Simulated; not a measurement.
# BiAs4Se: one candidate of a structure search, part 2 of 3

The task: take a trial cell of BiAs4Se to zero force and stress.

DFT PBE, scalar-relativistic, plane waves, PAW.

### 3 A loose first relaxation

The input, input.yaml:

```yaml
crystal:
  lattice:
    - [6.13233526, 0.0, 0.0]
    - [-3.06616763, 5.31075812, 0.0]
    - [0.0, 0.0, 4.96933251]
  atoms:
    - { symbol: Bi, position: [0.66666667, 0.33333333, 0.0] }
    - { symbol: As, position: [0.0, 0.0, 0.0] }
    - { symbol: As, position: [0.33163833, 0.16581916, 0.5] }
    - { symbol: As, position: [0.83418084, 0.16581916, 0.5] }
    - { symbol: As, position: [0.83418084, 0.66836167, 0.5] }
    - { symbol: Se, position: [0.33333333, 0.66666667, 0.0] }
basis:
  ecutwfc: 420
kpoints:
  mp_grid: { grid: [3, 3, 4] }
hamiltonian:
  xc: pbe
scf:
  occupations: { method: gaussian, width: 0.1 }
  lower_state_search: "off"
output:
  forces: true
  stress: true
  eigenvalues: true
relax:
  adjacent_minimum: "off"
  f_tol: 0.04
  max_steps: 70
  cell: { stress_tol: 0.4 }
```

Command:

```console
$ dft run input.yaml --threads 1 --pin off --max-ram 2560MiB --backend cpu --events-out ev --progress --plain --runs-dir out
```

The program printed:

```text
Warning: RAYON_NUM_THREADS=1 ignored (pool sized by the plan → 1); use --threads N
Engine: dft, x86_64-unknown-linux-gnu
Pseudopotentials: kind: paw
Pseudopotential: Bi, paw, valence charge 15, recommended cutoff 420 eV (normal), Bi.paw
Pseudopotential: As, paw, valence charge 15, recommended cutoff 420 eV (normal), As.paw
Pseudopotential: Se, paw, valence charge 16, recommended cutoff 420 eV (normal), Se.paw
Functional definition: PBE
  parameter kappa = 0.804
  parameter beta = 0.06672455060314922
  exchange = pbe_x(kappa = kappa, mu = beta*pi^2/3)
  correlation = pbe_c(beta = beta)
Crystal: 6 atoms, lattice volume = 161.838 Å³
Basis set: ecut = 420 eV, 3167 PW (Γ), exchange–correlation on 90×90×72 points (8 copies of the dense FFT grid, shifted against one another)
Bands: 55, of which v1, the nominal top of the filled ones, is band 46 counted from 1 (45 counted from 0)
Symmetry: 12 space group operations
Space group: P-6m2 (ITA 187), of the structure as read, at distance tolerance 5.4e-5 Å
k-points: 9 of 36 (time reversal used)
Non-local potential: Bi, projectors of the file, l = 0: 2, l = 1: 2, l = 2: 2, l = 3: 2
Non-local potential: As, projectors of the file, l = 0: 2, l = 1: 2, l = 2: 3, l = 3: 1
Non-local potential: Se, projectors of the file, l = 0: 2, l = 1: 2, l = 2: 3, l = 3: 1
PAW form: soft (Blöchl's): semilocal exchange-correlation on the pseudo side does not see the compensation charge
PAW one-centre angular grid: Bi, 590 points (default); XC on 64 Gauss nodes
PAW one-centre angular grid: As, 590 points (default); XC on 64 Gauss nodes
PAW one-centre angular grid: Se, 590 points (default); XC on 64 Gauss nodes
Initial density: superposition of atomic densities (neutral atoms: chi_scale 0, normalization atom), corrected by the library's trained network
Initial wavefunctions: pseudopotential atomic-orbital guess
Functional: x = pbe(κ = 0.804, μ = 0.2195149727645171), c = pbe(β = 0.06672455060314922)
SCF iter   1: F=—  HF=-37286.557333 eV  |F-HF|=—  |Δ(HF+E_count)|=         —  Δρ=7.62e-3  dr2=2.38e-1  ethr=1.77e-3  ⟨swp⟩=7.3  Hψ=1879  notcnv=0
preconditioner: auto → LDOS  [metal: Δε(μ)=0.057 eV  Ē_g=8.000 eV  σ=0.100 eV  W_gap=0.30  n_scr=44 (ndim 8)  ℏωp=16.3 eV  f_vac=0.029  D(μ)=5.04/eV (n_scr^D=32)  β→1.0]
SCF iter   2: F=—  HF=-37286.507805 eV  |F-HF|=—  |Δ(HF+E_count)|=   4.95e-2  Δρ=2.59e-3  dr2=1.14e-2  ethr=2.61e-4  ⟨swp⟩=2.0  Hψ=738  notcnv=0  defer=10
SCF iter   3: F=—  HF=-37286.506750 eV  |F-HF|=—  |Δ(HF+E_count)|=   1.06e-3  Δρ=7.71e-4  dr2=1.98e-3  ethr=1.25e-5  ⟨swp⟩=2.0  Hψ=878  notcnv=0  defer=10
SCF iter   4: F=—  HF=-37286.506382 eV  |F-HF|=—  |Δ(HF+E_count)|=   3.68e-4  Δρ=1.57e-4  dr2=6.53e-5  ethr=2.18e-6  ⟨swp⟩=2.0  Hψ=893  notcnv=0  defer=10
SCF iter   5: F=—  HF=-37286.506421 eV  |F-HF|=—  |Δ(HF+E_count)|=   3.86e-5  Δρ=4.18e-5  dr2=6.21e-6  ethr=7.18e-8  ⟨swp⟩=2.0  Hψ=895  notcnv=0  defer=10
SCF iter   6: F=—  HF=-37286.506420 eV  |F-HF|=—  |Δ(HF+E_count)|=   5.19e-7  Δρ=1.38e-5  dr2=4.53e-7  ethr=6.82e-9  ⟨swp⟩=2.0  Hψ=894  notcnv=0  defer=10
SCF iter   7: F=-37286.506420 eV  HF=-37286.506420 eV  |F-HF|=9.07e-8  |Δ(HF+E_count)|=   1.50e-7  Δρ=4.26e-6  dr2=8.89e-8  ethr=1.10e-10  ⟨swp⟩=10.1  Hψ=2049  notcnv=0
SCF 1 converged in 7 iterations: F = -37286.506420 eV  dr2 = 8.89e-8
relax step   1: F+E_penalty+E_count = -37286.50642040 eV  Δ(F+E_penalty+E_count) = +0.000e0 eV  max|allowed force component| = 5.175e-1 eV/Å  Δτ_max = 0.0000 Å  P = -5.729 GPa  Ω = 161.838 Å³  (7 SCF iters, dr2 threshold 1.00e-7 eV, accepted)
Crystal: 6 atoms, lattice volume = 148.093 Å³
Basis set: ecut = 420 eV, 2885 PW (Γ), exchange–correlation on 90×90×72 points (8 copies of the dense FFT grid, shifted against one another)
Initial density: handed on by an earlier stage of this run
Initial wavefunctions: those handed on with the density
iter 1 solved again at ethr=3.19e-5 eV; its pass at ethr=3.10e-3 eV (dr2=2.90e-2 eV) is discarded
SCF iter   1: F=—  HF=-37287.455903 eV  |F-HF|=—  |Δ(HF+E_count)|=         —  Δρ=3.71e-3  dr2=2.97e-2  ethr=3.19e-5  ⟨swp⟩=1.8  Hψ=2636  notcnv=0
preconditioner: auto → LDOS  [insulator: Δε(μ)=0.110 eV  Ē_g=8.400 eV  σ=0.100 eV  W_gap=0.56  n_scr=46 (ndim 8)  ℏωp=17.0 eV  f_vac=0.023  D(μ)=2.61/eV (n_scr^D=20)  ε∞_Penn≈5.1  β→1.0]
SCF iter   2: F=—  HF=-37287.454704 eV  |F-HF|=—  |Δ(HF+E_count)|=   1.20e-3  Δρ=1.65e-3  dr2=1.13e-2  ethr=3.19e-5  ⟨swp⟩=2.1  Hψ=734  notcnv=0
SCF iter   3: F=—  HF=-37287.451768 eV  |F-HF|=—  |Δ(HF+E_count)|=   2.94e-3  Δρ=4.98e-4  dr2=1.19e-3  ethr=1.24e-5  ⟨swp⟩=2.1  Hψ=749  notcnv=0
SCF iter   4: F=—  HF=-37287.451482 eV  |F-HF|=—  |Δ(HF+E_count)|=   2.86e-4  Δρ=1.09e-4  dr2=3.45e-5  ethr=1.30e-6  ⟨swp⟩=2.0  Hψ=577  notcnv=0
SCF iter   5: F=—  HF=-37287.451537 eV  |F-HF|=—  |Δ(HF+E_count)|=   5.49e-5  Δρ=2.02e-5  dr2=5.65e-7  ethr=6.59e-10  ⟨swp⟩=5.7  Hψ=2814  notcnv=0
SCF iter   6: F=-37287.451537 eV  HF=-37287.451537 eV  |F-HF|=8.60e-8  |Δ(HF+E_count)|=   3.01e-7  Δρ=5.01e-6  dr2=4.89e-8  ethr=6.21e-10  ⟨swp⟩=2.1  Hψ=1799  notcnv=0
SCF 2 converged in 6 iterations: F = -37287.451537 eV  dr2 = 4.89e-8
relax step   2: F+E_penalty+E_count = -37287.45153688 eV  Δ(F+E_penalty+E_count) = -9.451e-1 eV  max|allowed force component| = 9.106e-1 eV/Å  Δτ_max = 0.0503 Å  P = -2.977 GPa  Ω = 148.093 Å³  energy of the carried Pulay correction = +1.820e-3 eV  (6 SCF iters, dr2 threshold 6.00e-7 eV, accepted)
Crystal: 6 atoms, lattice volume = 136.657 Å³
Basis set: ecut = 420 eV, 2681 PW (Γ), exchange–correlation on 90×90×72 points (8 copies of the dense FFT grid, shifted against one another)
iter 1 solved again at ethr=5.64e-4 eV; its pass at ethr=3.10e-3 eV (dr2=5.14e-1 eV) is discarded
SCF iter   1: F=—  HF=-37288.234463 eV  |F-HF|=—  |Δ(HF+E_count)|=         —  Δρ=1.27e-2  dr2=5.16e-1  ethr=5.64e-4  ⟨swp⟩=1.3  Hψ=2691  notcnv=0
preconditioner: auto → LDOS  [metal: Δε(μ)=0.091 eV  Ē_g=9.051 eV  σ=0.100 eV  W_gap=0.47  n_scr=28 (ndim 8)  ℏωp=17.7 eV  f_vac=0.020  D(μ)=6.06/eV (n_scr^D=58)  β→1.0]
SCF iter   2: F=—  HF=-37288.169281 eV  |F-HF|=—  |Δ(HF+E_count)|=   6.52e-2  Δρ=8.24e-3  dr2=1.73e-1  ethr=5.64e-4  ⟨swp⟩=3.0  Hψ=771  notcnv=0
SCF iter   3: F=—  HF=-37288.136221 eV  |F-HF|=—  |Δ(HF+E_count)|=   3.31e-2  Δρ=3.36e-3  dr2=5.42e-2  ethr=1.90e-4  ⟨swp⟩=2.9  Hψ=992  notcnv=0  defer=13
SCF iter   4: F=—  HF=-37288.127784 eV  |F-HF|=—  |Δ(HF+E_count)|=   8.44e-3  Δρ=1.72e-3  dr2=1.40e-2  ethr=5.96e-5  ⟨swp⟩=1.9  Hψ=558  notcnv=0  defer=13
SCF iter   5: F=—  HF=-37288.125816 eV  |F-HF|=—  |Δ(HF+E_count)|=   1.97e-3  Δρ=7.87e-4  dr2=2.70e-3  ethr=1.54e-5  ⟨swp⟩=1.8  Hψ=669  notcnv=0  defer=13
SCF iter   6: F=—  HF=-37288.125295 eV  |F-HF|=—  |Δ(HF+E_count)|=   5.21e-4  Δρ=2.79e-4  dr2=2.41e-4  ethr=2.97e-6  ⟨swp⟩=2.0  Hψ=890  notcnv=0  defer=13
SCF iter   7: F=—  HF=-37288.125275 eV  |F-HF|=—  |Δ(HF+E_count)|=   1.98e-5  Δρ=1.40e-4  dr2=5.87e-5  ethr=2.65e-7  ⟨swp⟩=2.0  Hψ=730  notcnv=0  defer=13
SCF iter   8: F=—  HF=-37288.125272 eV  |F-HF|=—  |Δ(HF+E_count)|=   3.53e-6  Δρ=4.39e-5  dr2=7.46e-6  ethr=6.45e-8  ⟨swp⟩=2.0  Hψ=559  notcnv=0  defer=13
SCF iter   9: F=—  HF=-37288.125271 eV  |F-HF|=—  |Δ(HF+E_count)|=   5.12e-7  Δρ=2.14e-5  dr2=1.77e-6  ethr=8.19e-9  ⟨swp⟩=2.0  Hψ=880  notcnv=0  defer=13
SCF iter  10: F=-37288.125270 eV  HF=-37288.125271 eV  |F-HF|=5.26e-7  |Δ(HF+E_count)|=   3.70e-7  Δρ=1.29e-5  dr2=5.88e-7  ethr=6.59e-10  ⟨swp⟩=9.9  Hψ=2238  notcnv=0
SCF 3 converged in 10 iterations: F = -37288.125270 eV  dr2 = 5.88e-7
relax step   3: F+E_penalty+E_count = -37288.12527024 eV  Δ(F+E_penalty+E_count) = -6.737e-1 eV  max|allowed force component| = 2.705e-1 eV/Å  Δτ_max = 0.1462 Å  P = +3.632 GPa  Ω = 136.657 Å³  energy of the carried Pulay correction = +3.463e-3 eV  (10 SCF iters, dr2 threshold 6.00e-7 eV, accepted)
[... 14 lines left out ...]
relax step   4: F+E_penalty+E_count = -37288.34064170 eV  Δ(F+E_penalty+E_count) = -2.154e-1 eV  max|allowed force component| = 2.691e-2 eV/Å  Δτ_max = 0.0549 Å  P = +1.552 GPa  Ω = 137.938 Å³  energy of the carried Pulay correction = +3.273e-3 eV  (9 SCF iters, dr2 threshold 6.00e-7 eV, accepted)
[... 12 lines left out ...]
relax step   5: F+E_penalty+E_count = -37288.36823478 eV  Δ(F+E_penalty+E_count) = -2.759e-2 eV  max|allowed force component| = 4.536e-1 eV/Å  Δτ_max = 0.0173 Å  P = +2.027 GPa  Ω = 137.927 Å³  energy of the carried Pulay correction = +3.274e-3 eV  (7 SCF iters, dr2 threshold 6.00e-7 eV, accepted)
[... 13 lines left out ...]
relax step   6: F+E_penalty+E_count = -37288.40709090 eV  Δ(F+E_penalty+E_count) = -3.886e-2 eV  max|allowed force component| = 2.339e-2 eV/Å  Δτ_max = 0.0153 Å  P = +0.372 GPa  Ω = 139.971 Å³  energy of the carried Pulay correction = +2.974e-3 eV  (8 SCF iters, dr2 threshold 6.00e-7 eV, accepted)
[... 10 lines left out ...]
relax step   7: F+E_penalty+E_count = -37288.40788204 eV  Δ(F+E_penalty+E_count) = -7.911e-4 eV  max|allowed force component| = 1.823e-3 eV/Å  Δτ_max = 0.0015 Å  P = +0.022 GPa  Ω = 140.711 Å³  energy of the carried Pulay correction = +2.866e-3 eV  (6 SCF iters, dr2 threshold 4.43e-7 eV, accepted)
Basis set: ecut = 420 eV, 2737 PW (Γ), exchange–correlation on 80×80×80 points (8 copies of the dense FFT grid, shifted against one another)
Initial wavefunctions: pseudopotential atomic-orbital guess (no wavefunctions were taken with the density)
iter 1 solved again at ethr=7.36e-8 eV; its pass at ethr=3.10e-3 eV (dr2=6.70e-5 eV) is discarded
SCF iter   1: F=—  HF=-37288.406607 eV  |F-HF|=—  |Δ(HF+E_count)|=         —  Δρ=5.44e-4  dr2=1.37e-5  ethr=7.36e-8  ⟨swp⟩=3.4  Hψ=3271  notcnv=0
preconditioner: auto → LDOS  [metal: Δε(μ)=0.066 eV  Ē_g=8.942 eV  σ=0.100 eV  W_gap=0.34  n_scr=28 (ndim 8)  ℏωp=17.4 eV  f_vac=0.025  D(μ)=5.15/eV (n_scr^D=28)  β→1.0]
SCF iter   2: F=—  HF=-37288.409628 eV  |F-HF|=—  |Δ(HF+E_count)|=   3.02e-3  Δρ=3.46e-5  dr2=1.70e-6  ethr=1.51e-8  ⟨swp⟩=2.1  Hψ=909  notcnv=0
SCF iter   3: F=—  HF=-37288.409626 eV  |F-HF|=—  |Δ(HF+E_count)|=   2.21e-6  Δρ=2.62e-5  dr2=1.74e-7  ethr=1.87e-9  ⟨swp⟩=2.0  Hψ=908  notcnv=0
SCF iter   4: F=—  HF=-37288.409632 eV  |F-HF|=—  |Δ(HF+E_count)|=   5.87e-6  Δρ=4.87e-6  dr2=1.26e-8  ethr=1.91e-10  ⟨swp⟩=2.0  Hψ=908  notcnv=0
SCF iter   5: F=-37288.409632 eV  HF=-37288.409632 eV  |F-HF|=1.63e-9  |Δ(HF+E_count)|=   1.75e-7  Δρ=1.02e-6  dr2=3.18e-9  ethr=4.22e-12  ⟨swp⟩=6.0  Hψ=2017  notcnv=0
SCF 8 converged in 5 iterations: F = -37288.409632 eV  dr2 = 3.18e-9
relax step   8: F+E_penalty+E_count = -37288.40963208 eV  Δ(F+E_penalty+E_count) = -1.750e-3 eV  max|allowed force component| = 2.414e-3 eV/Å  Δτ_max = 0.0000 Å  P = +0.067 GPa  Ω = 140.711 Å³  stress off target by 1.70e-1 GPa  SCF on the basis re-selected at this cell (its energy is not comparable with the rows above)  (5 SCF iters)
basis re-selected at this cell: Δ(F+E_penalty+E_count) = -1.750e-3 eV, ΔP = +0.044 GPa vs the last step (what re-selecting the basis moved, of the pressure what is left beyond the Pulay correction that the steps carried, after the strain that the cell walked since its last selection, with what the two solves' SCF thresholds leave and, on support functions, any second-order correction that the steps lacked; it is no measure of the basis error at this ecutwfc). The dense FFT grid was sized anew with the basis: this SCF ran on 40×40×40 points, the steps before it on 45×45×36, so part of this shift can come from that change (see relax.cell in the input reference). This SCF's stress stands 1.70e-1 GPa from its target on what of the cell is left free (relax.cell.stress_tol is 4.00e-1 GPa) and its largest allowed force component is 2.41e-3 eV/Å (relax.f_tol is 4.00e-2 eV/Å): within both
SCF converged after 5 iterations
Free energy (F): -37288.409632 eV
Harris-Foulkes:  -37288.409632 eV  (|F-HF|=1.63e-9)
Internal energy: -37288.383897 eV  (E = F + TS)
E sigma→0 (E₀):  -37288.396765 eV
Entropy (-TS):   -0.025735 eV (-4.289 meV/atom)
Fermi energy:    10.353006 eV
--- Per-component energies (eV) ---
  E_band       = -1394.185723
  E_kinetic    = 825.914891
  E_local      = -10553.395665  (includes V_loc(G=0)·N_el)
  E_nonlocal   = -2717.153144
  E_hartree    = 5371.305548
  E_xc         = -571.423260
  E_vxc        = -557.808650  (∫ρ·V_xc dr)
  E_paw        = -19911.942108  (= ΣΔE_a)
  E_vpaw       = 865.646550  (= ΣTr[D̂ρ^β])
  E_aug_tail   = -0.000987  (compensation charges beyond the density's cutoff)
  E_ewald      = -9731.689172
  E_smearing   = -0.025735  (= −TS)
  E_closure    = -0.000000  (closes the sum)
  Σ components = -37288.409632   (vs F -37288.409632, Δ=0.00e0)
--- Forces (eV/Å), atoms counted from 1 ---
  atom   1  Bi     0.00000000    -0.00000000     0.00000000
  atom   2  As     0.00000000     0.00000000    -0.00000000
  atom   3  As    -0.00209035    -0.00120686    -0.00000000
  atom   4  As     0.00209035    -0.00120686    -0.00000000
  atom   5  As     0.00000000     0.00241373     0.00000000
  atom   6  Se     0.00000000    -0.00000000     0.00000000
  max |Σ_I F_I| component: 5.61e-17 eV/Å
--- Stress (GPa, compression-positive) ---
        0.014935       0.000000       0.000000
        0.000000       0.014935       0.000000
        0.000000       0.000000       0.170337
  P = ⅓ Tr σ = 0.0667 GPa (0.667 kbar)
--- Band table (eV; the first three rows and the last of 9) ---
  k-point 0: bands = ["-37.0761", "-37.0761", "-36.9138", "-36.9138", "-36.8608", "-26.1447", "-26.1447", "-26.1060", "-26.1060", "-26.0968", "-25.6782", "-25.6428", "-25.6428", "-25.6248", "-25.5844", "-25.5844", "-25.5639", "-25.5503", "-25.5503", "-25.5483", "-25.5483", "-25.5377", "-25.5369", "-25.5369", "-25.5022", "-13.1535", "-13.1416", "-13.1416", "-13.1346", "-13.1346", "-4.2864", "-2.2021", "0.0873", "0.7533", "1.5183", "1.5183", "4.2287", "4.6931", "6.0586", "6.0586", "7.5266", "7.5266", "8.1511", "8.1511", "9.3981", "9.8917", "10.1064", "10.1064", "14.1086", "14.2779", "14.8474", "14.8474", "15.4377", "15.4377", "15.6402"]
  k-point 1: bands = ["-37.0761", "-37.0761", "-36.9138", "-36.9138", "-36.8608", "-26.1447", "-26.1447", "-26.1060", "-26.1060", "-26.0969", "-25.6782", "-25.6428", "-25.6428", "-25.6247", "-25.5844", "-25.5844", "-25.5639", "-25.5503", "-25.5503", "-25.5483", "-25.5483", "-25.5377", "-25.5368", "-25.5368", "-25.5022", "-13.1523", "-13.1416", "-13.1416", "-13.1349", "-13.1349", "-4.0508", "-2.5891", "-0.1229", "0.8632", "1.5864", "1.5864", "4.0835", "5.4774", "6.2841", "6.2841", "6.8573", "6.8573", "7.7219", "7.7219", "9.3876", "10.6744", "11.2565", "11.2565", "11.9877", "14.7399", "14.7399", "15.0215", "15.6593", "16.5699", "16.5699"]
  k-point 2: bands = ["-37.0761", "-37.0761", "-36.9138", "-36.9138", "-36.8608", "-26.1447", "-26.1447", "-26.1060", "-26.1060", "-26.0969", "-25.6782", "-25.6428", "-25.6428", "-25.6246", "-25.5845", "-25.5845", "-25.5639", "-25.5503", "-25.5503", "-25.5483", "-25.5483", "-25.5377", "-25.5368", "-25.5368", "-25.5022", "-13.1511", "-13.1415", "-13.1415", "-13.1352", "-13.1352", "-3.4163", "-3.3819", "-0.2569", "1.0185", "1.6594", "1.6594", "3.5942", "6.3853", "6.3853", "6.8293", "6.8293", "7.0042", "7.0042", "8.0001", "8.0010", "9.9261", "12.2452", "12.3776", "12.3776", "14.8285", "14.8285", "15.6786", "15.9802", "16.6698", "16.8281"]
  k-point 8: bands = ["-37.0761", "-37.0761", "-36.9138", "-36.9138", "-36.8608", "-26.1447", "-26.1447", "-26.1060", "-26.1060", "-26.0969", "-25.6565", "-25.6283", "-25.6250", "-25.6156", "-25.5905", "-25.5810", "-25.5640", "-25.5606", "-25.5596", "-25.5539", "-25.5499", "-25.5414", "-25.5411", "-25.5388", "-25.5262", "-13.1485", "-13.1410", "-13.1409", "-13.1357", "-13.1355", "-2.5478", "-2.0323", "-1.2630", "-1.0179", "-0.9648", "1.0924", "6.6142", "7.2565", "7.4330", "7.4443", "7.6121", "7.7702", "8.8575", "9.5847", "9.8197", "10.2713", "10.7654", "11.8376", "11.9874", "12.4743", "13.0038", "13.0965", "13.2727", "13.6998", "16.6808"]
--- Relaxed structure (7 steps of the walk, 7 accepted, 1 SCFs on fresh bases) ---
  F+E_penalty+E_count = -37288.40963208 eV   max|allowed force component| = 2.414e-3 eV/Å   (the final SCF, on the basis selected at the relaxed cell)
  cell:  # Å, volume = 140.7108 Å³
    - [5.390086279375853, -1.1558592349680124e-33, 0.0]
    - [-2.6950431396879266, 4.667951646529436, 0.0]
    - [0.0, 0.0, 5.592492044387121]
  atoms:
    - { symbol: Bi, position: [0.6666666666666665, 0.33333333333333326, 0.0] }
    - { symbol: As, position: [1.7269155088412534e-17, -1.2560378734794855e-17, 0.0] }
    - { symbol: As, position: [0.3108148015008908, 0.15540740075044537, 0.5] }
    - { symbol: As, position: [0.8445925992495545, 0.15540740075044537, 0.5] }
    - { symbol: As, position: [0.8445925992495547, 0.6891851984991092, 0.5] }
    - { symbol: Se, position: [0.3333333333333333, 0.6666666666666666, 0.0] }
```

Wall time 1.9 min (1 thread of Intel Xeon at 2.50GHz (Skylake/Cascade Lake), shared host); peak memory 0.47 GiB.

Relaxation path:

| step | energy from step 1 (eV/cell) | largest force component (eV/Å) | pressure (GPa) | volume (Å³) |
| --- | --- | --- | --- | --- |
| 1 | 0.0000 | 0.5175 | -5.73 | 161.84 |
| 2 | -0.9451 | 0.9106 | -2.98 | 148.09 |
| 3 | -1.6188 | 0.2705 | 3.63 | 136.66 |
| 4 | -1.8342 | 0.0269 | 1.55 | 137.94 |
| 5 | -1.8618 | 0.4536 | 2.03 | 137.93 |
| 6 | -1.9007 | 0.0234 | 0.37 | 139.97 |
| 7 | -1.9015 | 0.0018 | 0.02 | 140.71 |
| 8 | -1.9032 | 0.0024 | 0.07 | 140.71 |

Step 1 is the start. Step 8 repeats the geometry before it on a plane-wave basis chosen anew for that cell, so its energy need not be comparable with the rows above.

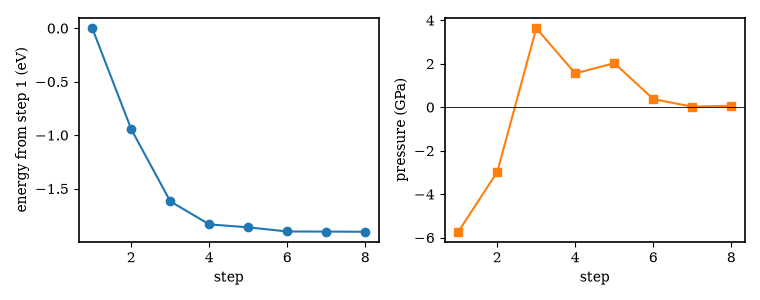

Energy and pressure along the relaxation.

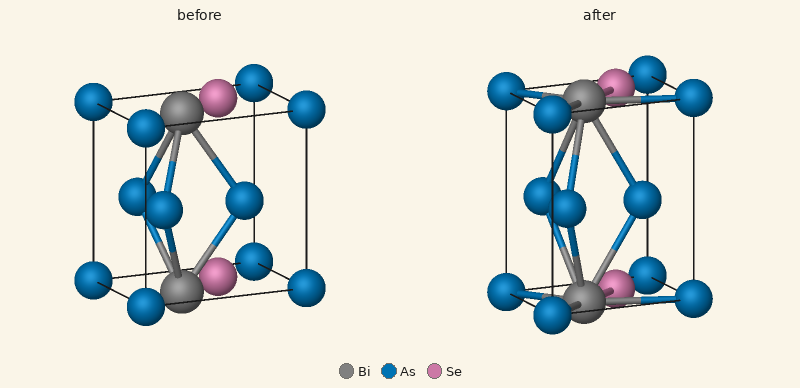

Before and after, at one scale.

|  | before | after | change |
| --- | --- | --- | --- |
| a (Å) | 6.132 | 5.390 | -12.1 % |
| b (Å) | 6.132 | 5.390 | -12.1 % |
| c (Å) | 4.969 | 5.592 | +12.5 % |
| volume (Å³/atom) | 26.97 | 23.45 | -13.1 % |
| shortest distance (Å) | 3.046 | 2.513 | -17.5 % |
| space group (0.01 Å) | P-6m2 | P-6m2 | same |

The run keeps the 12 symmetry operations of the start, so it could not have lowered the symmetry.

(Part 2 of 3 ends here.)
